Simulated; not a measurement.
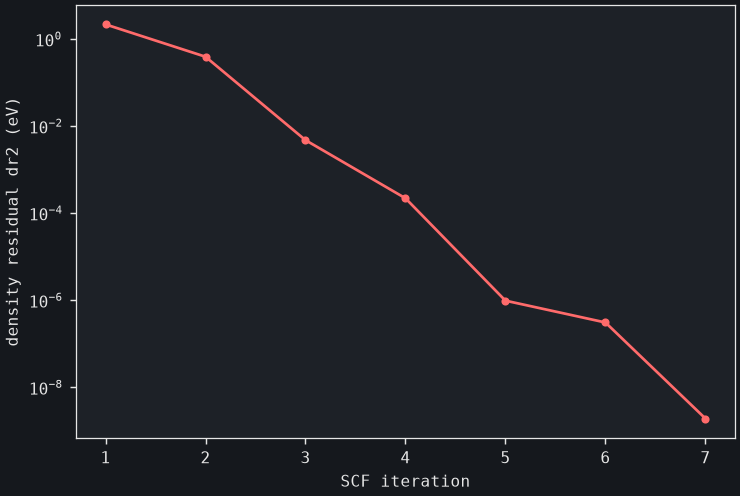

The plot shows the SCF iterations of a calculation: density residual dr2.

Pt (1 atom in the cell), run with an electronic-structure code.

```
crystal:
  lattice:
    - [0.0, 1.9589914948, 1.9589914948]
    - [1.9589914948, 0.0, 1.9589914948]
    - [1.9589914948, 1.9589914948, 0.0]
  atoms:
    - { symbol: Pt, position: [0.0, 0.0, 0.0] }
basis:
  ecutwfc: 420
kpoints:
  mp_grid: { grid: [18, 18, 18] }
hamiltonian:
  xc: pbesol
  hubbard: { sites: [{ species: Pt, l: d, u_eff: -5.0 }] }
scf:
  occupations: { method: gaussian, width: 0.1 }
  max_iter: 50
output:
  forces: true
  eigenvalues: true
  stress: true
```

Launched with:
```bash
dft run input.yaml --threads 4 --pin off --max-ram 8192MiB --backend cpu --events-out ev --progress --plain --runs-dir out
```

### Did the calculation converge?

The run converged; it took 7 iterations. The residual falls at every step.

### Is anything amiss with this input?

The input holds a fault (an enormous or negative U). The SCF closed all the same, which doesn't make the results meaningful for the real system.

Time and hardware: the run behind this needed 2.3 s of wall time on 4 threads of Intel Xeon at 2.7 GHz, with a peak memory of 0.33 GiB. The host was shared, and the program was a development build.
